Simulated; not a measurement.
System: NaTi₂O₂, space group P4/mmm (No. 123), 5 atoms in the cell.

```cif
data_structure
_symmetry_space_group_name_H-M 'P 1'
_symmetry_Int_Tables_number 1
_cell_length_a 3.5017
_cell_length_b 3.5017
_cell_length_c 5.7989
_cell_angle_alpha 90.000
_cell_angle_beta 90.000
_cell_angle_gamma 90.000
_cell_volume 71.11
loop_
_atom_site_label
_atom_site_type_symbol
_atom_site_fract_x
_atom_site_fract_y
_atom_site_fract_z
_atom_site_occupancy
Na1 Na 0.00000 0.00000 0.00000 1
Ti1 Ti 0.50000 0.00000 0.50000 1
Ti2 Ti 0.00000 0.50000 0.50000 1
O1 O 0.50000 0.50000 0.71440 1
O2 O 0.50000 0.50000 0.28560 1
```

Method: DFT PBE, scalar-relativistic, plane waves, PAW, no spin polarisation, 10×10×8 k mesh.

What does the calculation give for the electronic structure? The path is Γ–X–M–Γ–Z–R–A–Z|X–R|M–A.

A metal: 3 bands cross the Fermi level along this path. Bands cross the Fermi level on Γ–X, X–M, M–Γ, Γ–Z, Z–R, R–A and A–Z, and not on X–R and M–A. At Z the nearest levels lie 2.03 eV below and 0.31 eV above the Fermi level.

The structure is an invented one, so it need not be a known or stable phase. The electron count is odd and the run has no spin polarisation, so a magnetic state may lie lower.

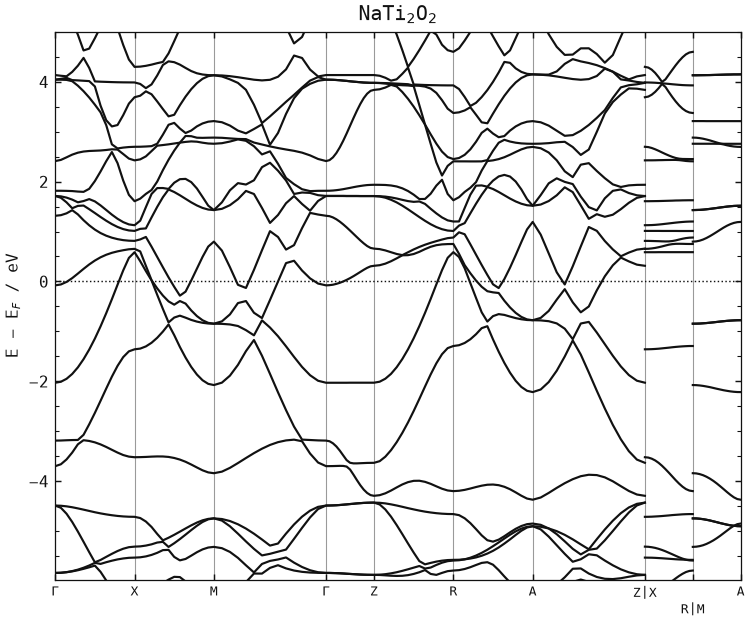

Band structure. Energies are counted from the Fermi level.

Cost: the PBE single point behind this (5 atoms in its input) took 33 s (wall time) on one thread of Intel Xeon 6975P-C (Granite Rapids), with a peak memory of 0.59 GiB. Launch command: `dft run input.yaml --threads 1 --pin off --max-ram 2560MiB --backend cpu --events-out ev --progress --plain --runs-dir out`. The host was shared, and the program was a development build.
